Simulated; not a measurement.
# Which transitions make the dielectric constant of MoS₂?

MoS₂ (space group R3m, No. 160); a = 3.160 Å and c = 18.450 Å. The response was computed with PBE, for independent particles, on a mesh of 12 × 12 × 12 k-points, with Gaussian lines of 0.25 eV full width. The field points across the optic axis.

All transitions between bands add to the electrons' share of the dielectric constant, ε∞, each weighted by the inverse of its energy.

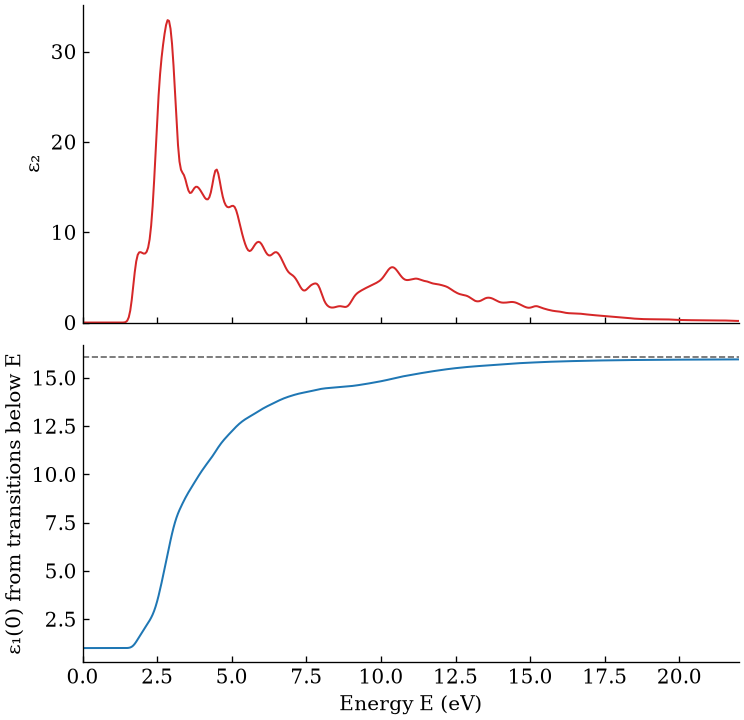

The lower curve adds up the transitions by ε₁(0) = 1 + (2/π) ∫ ε₂(E)/E dE, from zero to the energy on the axis. The dashed line marks where the run's own curve of ε₁ starts, 16.08. Half of what exceeds 1 is reached at 3.4 eV; transitions above 8 eV add 1.65. The integral ends at 15.96, within one per cent of that line. Weighted with E instead of 1/E, the same integral counts electrons: up to 22 eV it comes to 16.2 electrons for each MoS₂.

Local fields, left out here, as a rule lower ε∞. PBE as a rule gives too small a gap, and with it too large a dielectric constant.

The run (SCF and optical response, PBE, MoS2, 3 atoms, k-mesh 8×8×8, cutoff 420 eV, dense mesh 12×12×12) took 48 s on 4 threads of Intel Xeon Platinum 8488C (Sapphire Rapids), shared host.
